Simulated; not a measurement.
# BGeHO (triplet): relaxing a cheap start

Where does this start of BGeHO (triplet) end when it is relaxed?

Method: UKS PBE0/def2-TZVP; program: unnamed code, Gaussian basis.

## Step 1: The system as given

4 atoms, charge 0, spin multiplicity 3.

Atoms are counted from 1 here; the program's logs count them from 0.

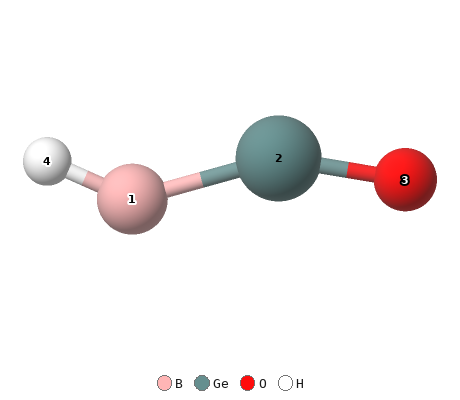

As it starts; boron pink, germanium teal, oxygen red, hydrogen white; atoms are numbered from 1 in the order of the file.

The start was built by rule and, where that kept it together, relaxed with GFN2-xTB. Sticks and bond lists go by distance. No spin-orbit coupling is included. 

## Step 2: Relaxation

Contents of in.yaml:

```yaml
crystal:
  periodic: [false, false, false]
  atoms:
    - {symbol: B, position_ang: [-1.876704, -0.144824, -0.001370]}
    - {symbol: Ge, position_ang: [-0.011913, 0.099417, 0.000664]}
    - {symbol: O, position_ang: [1.501787, -0.382940, -0.002246]}
    - {symbol: H, position_ang: [-2.850641, 0.467137, 0.002524]}
basis:
  gaussian: {orbitals: def2-TZVP}
magnetization: {spin_polarized: true, initial_magnetization: 2}
hamiltonian: {xc: pbe0}
relax: {f_tol: 0.004, max_steps: 80}
```

The run is started by

```
$ dft run in.yaml --threads 1 --pin off --events-out ev --progress --plain --max-ram 2176MiB
```

Output:

```text
Functional definition: PBE0
  name "PBE0"
  cite "Adamo & Barone, J. Chem. Phys. 110, 6158 (1999) doi:10.1063/1.478522"
  cite "Perdew, Burke & Ernzerhof, Phys. Rev. Lett. 77, 3865 (1996) doi:10.1103/PhysRevLett.77.3865"
  parent pbe
  parameter a = 0.25
  parameter kappa = 0.804
  parameter beta = 0.06672455060314922
  exchange = (1 - a)*pbe_x(kappa = kappa, mu = beta*pi^2/3) + a*exact_x
  correlation = pbe_c(beta = beta)
765 factors; their error is unknown
mean field evaluation 1: about -59236.6825 eV, gradient 4.7e1 eV
mean field evaluation 2: about -59140.2773 eV, gradient 1.3e2 eV
mean field evaluation 4: about -59243.5649 eV, gradient 1.4e1 eV
mean field evaluation 8: about -59244.5704 eV, gradient 2.3e-1 eV
mean field evaluation 16: about -59244.8476 eV, gradient 2.8e-4 eV
mean field -59244.84760589 eV, -2177.2079919164 hartree, gradient 1.6e-5 eV, S^2 2.012671; 0 other end points of the search recorded, 0 dependent functions left out
the calculation of the forces begins
reference -59244.84763302 eV, -2177.2079929134 hartree; 24, 22 occupied and 92, 94 virtual orbitals, 765 factors
relax step   1: F+E_penalty+E_count = -59244.84760589 eV  Δ(F+E_penalty+E_count) = +0.000e0 eV  max|allowed force component| = 1.864e0 eV/Å  Δτ_max = 0.0000 Å  (36 SCF iters, accepted)
these checks for a lower state are left out or cut short: starts, cluster_reference, orbital_swaps, neighbouring_geometries, increment
765 factors; their error is unknown
mean field -59244.91030894 eV, -2177.2102962108 hartree, gradient 1.7e-5 eV, S^2 2.012950; 0 other end points of the search recorded, 0 dependent functions left out
the calculation of the forces begins
reference -59244.91033615 eV, -2177.2102972109 hartree; 24, 22 occupied and 92, 94 virtual orbitals, 765 factors
relax step   2: F+E_penalty+E_count = -59244.91030894 eV  Δ(F+E_penalty+E_count) = -6.270e-2 eV  max|allowed force component| = 6.436e-1 eV/Å  Δτ_max = 0.0457 Å  (38 SCF iters, accepted)
these checks for a lower state are left out or cut short: starts, cluster_reference, orbital_swaps, neighbouring_geometries, increment
765 factors; their error is unknown
mean field evaluation 32: about -59244.9244 eV, gradient 1.6e-4 eV
mean field -59244.92442696 eV, -2177.2108150387 hartree, gradient 2.6e-5 eV, S^2 2.012962; 0 other end points of the search recorded, 0 dependent functions left out
the calculation of the forces begins
reference -59244.92445425 eV, -2177.2108160416 hartree; 24, 22 occupied and 92, 94 virtual orbitals, 765 factors
relax step   3: F+E_penalty+E_count = -59244.92442696 eV  Δ(F+E_penalty+E_count) = -1.412e-2 eV  max|allowed force component| = 1.279e-1 eV/Å  Δτ_max = 0.0366 Å  (39 SCF iters, accepted)
these checks for a lower state are left out or cut short: starts, cluster_reference, orbital_swaps, neighbouring_geometries, increment
765 factors; their error is unknown
mean field -59244.92507862 eV, -2177.2108389867 hartree, gradient 1.5e-5 eV, S^2 2.012320; 0 other end points of the search recorded, 0 dependent functions left out
the calculation of the forces begins
reference -59244.92510588 eV, -2177.2108399884 hartree; 24, 22 occupied and 92, 94 virtual orbitals, 765 factors
relax step   4: F+E_penalty+E_count = -59244.92507862 eV  Δ(F+E_penalty+E_count) = -6.517e-4 eV  max|allowed force component| = 4.832e-1 eV/Å  Δτ_max = 0.0545 Å  (40 SCF iters, accepted)
these checks for a lower state are left out or cut short: starts, cluster_reference, orbital_swaps, neighbouring_geometries, increment
765 factors; their error is unknown
mean field -59244.92781768 eV, -2177.2109396453 hartree, gradient 2.3e-5 eV, S^2 2.012674; 0 other end points of the search recorded, 0 dependent functions left out
the calculation of the forces begins
reference -59244.92784495 eV, -2177.2109406474 hartree; 24, 22 occupied and 92, 94 virtual orbitals, 765 factors
relax step   5: F+E_penalty+E_count = -59244.92781768 eV  Δ(F+E_penalty+E_count) = -2.739e-3 eV  max|allowed force component| = 3.540e-2 eV/Å  Δτ_max = 0.0208 Å  (39 SCF iters, accepted)
these checks for a lower state are left out or cut short: starts, cluster_reference, orbital_swaps, neighbouring_geometries, increment
765 factors; their error is unknown
mean field -59244.92786054 eV, -2177.2109412204 hartree, gradient 2.6e-5 eV, S^2 2.012669; 0 other end points of the search recorded, 0 dependent functions left out
the calculation of the forces begins
reference -59244.92788780 eV, -2177.2109422223 hartree; 24, 22 occupied and 92, 94 virtual orbitals, 765 factors
relax step   6: F+E_penalty+E_count = -59244.92786054 eV  Δ(F+E_penalty+E_count) = -4.286e-5 eV  max|allowed force component| = 5.992e-3 eV/Å  Δτ_max = 0.0019 Å  (31 SCF iters, accepted)
these checks for a lower state are left out or cut short: starts, cluster_reference, orbital_swaps, neighbouring_geometries, increment
765 factors; their error is unknown
mean field evaluation 64: about -59244.9279 eV, gradient 3.1e-4 eV
mean field -59244.92786790 eV, -2177.2109414909 hartree, gradient 1.2e-5 eV, S^2 2.012670; 0 other end points of the search recorded, 0 dependent functions left out
the calculation of the forces begins
reference -59244.92789516 eV, -2177.2109424926 hartree; 24, 22 occupied and 92, 94 virtual orbitals, 765 factors
relax step   7: F+E_penalty+E_count = -59244.92786790 eV  Δ(F+E_penalty+E_count) = -7.362e-6 eV  max|allowed force component| = 8.629e-3 eV/Å  Δτ_max = 0.0023 Å  (39 SCF iters, accepted)
these checks for a lower state are left out or cut short: starts, cluster_reference, orbital_swaps, neighbouring_geometries, increment
765 factors; their error is unknown
mean field -59244.92787229 eV, -2177.2109416522 hartree, gradient 2.6e-5 eV, S^2 2.012673; 0 other end points of the search recorded, 0 dependent functions left out
the calculation of the forces begins
reference -59244.92789955 eV, -2177.2109426540 hartree; 24, 22 occupied and 92, 94 virtual orbitals, 765 factors
relax step   8: F+E_penalty+E_count = -59244.92787229 eV  Δ(F+E_penalty+E_count) = -4.389e-6 eV  max|allowed force component| = 5.271e-4 eV/Å  Δτ_max = 0.0013 Å  (31 SCF iters, accepted)
765 factors; their error is unknown
mean field evaluation 96: about -59244.9279 eV, gradient 2.6e-5 eV
mean field -59244.92787229 eV, -2177.2109416522 hartree, gradient 2.6e-5 eV, S^2 2.012673; 1 other end points of the search recorded, 0 dependent functions left out
the calculation of the forces begins
reference -59244.92789955 eV, -2177.2109426540 hartree; 24, 22 occupied and 92, 94 virtual orbitals, 765 factors
Total energy: -59244.92789955 eV, -2177.2109426540 hartree
Atom 0 at    -1.887544    -0.099231    -0.001067 Å, force    -0.000527     0.000161     0.000001 eV/Å
Atom 1 at    -0.008886     0.002644     0.000016 Å, force     0.000393     0.000282     0.000002 eV/Å
Atom 2 at     1.574927    -0.342470    -0.001959 Å, force     0.000262    -0.000241    -0.000002 eV/Å
Atom 3 at    -2.915968     0.477846     0.002582 Å, force    -0.000128    -0.000201    -0.000001 eV/Å
Dipole moment:    -0.534607     0.168456     0.001015 e Å
```

Run time: 36 s. Hardware: 1 thread of Intel Xeon Platinum 8488C, shared host; peak memory 0.26 GiB.

The steps of the relaxation:

```csv
step,energy from step 1 (eV),largest force component (eV/Å)
1,0.0000,1.8640
2,-0.0627,0.6436
3,-0.0768,0.1279
4,-0.0775,0.4832
5,-0.0802,0.0354
6,-0.0803,0.0060
7,-0.0803,0.0086
8,-0.0803,0.0005
```

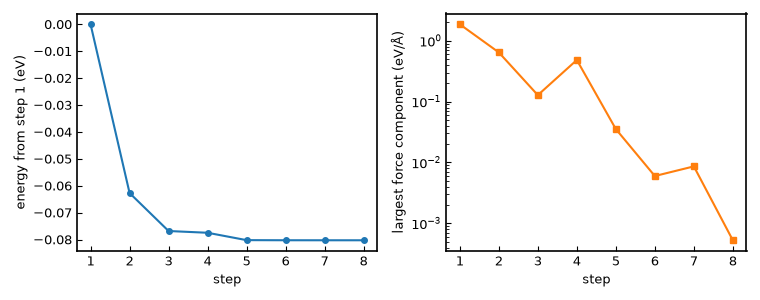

Energy and largest force along the relaxation.

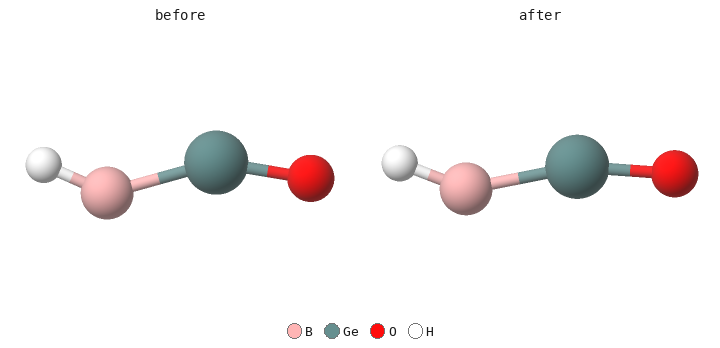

Before and after, at one scale.

Distances of close pairs at the start and the end, largest changes first:

```csv
bond,before (Å),after (Å),change (Å)
Ge2–O3,1.589,1.621,+0.032
B1–H4,1.150,1.179,+0.029
B1–Ge2,1.881,1.881,+0.001
```

Mulliken charges at the end point, from the report:

```csv
atom,value (e)
B1,0.00
Ge2,0.43
O3,-0.52
H4,0.09
```

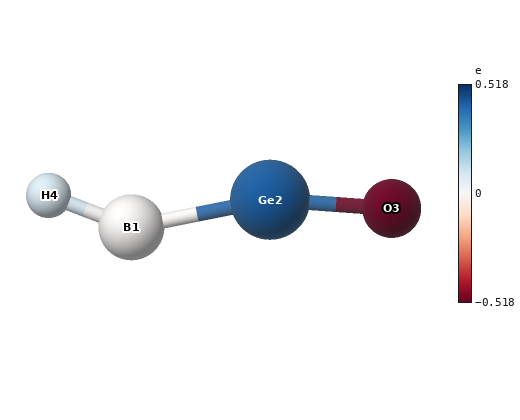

Mulliken charges at the end point, from the report, as colours on the atoms.

At the end: Bond lengths: B1–Ge2 1.881 Å, B1–H4 1.179 Å, Ge2–O3 1.621 Å. Angles: Ge2–B1–H4 147.6°, B1–Ge2–O3 164.6°.

## Step 3: What came out

| quantity | value |
| --- | --- |
| steps | 8 |
| energy gained | 0.080 eV |
| shift from the start (rms) | 0.076 Å |
| total energy | -59244.9279 eV |
| dipole moment | 2.69 D |
| ⟨S²⟩ | 2.013 |

In words: The bonds of the start are those of the end. Ge2–O3 went from 1.589 to 1.621 Å. No vibrations were run, so this is a stationary point, not a proven minimum, and this spin need not be the ground state's.
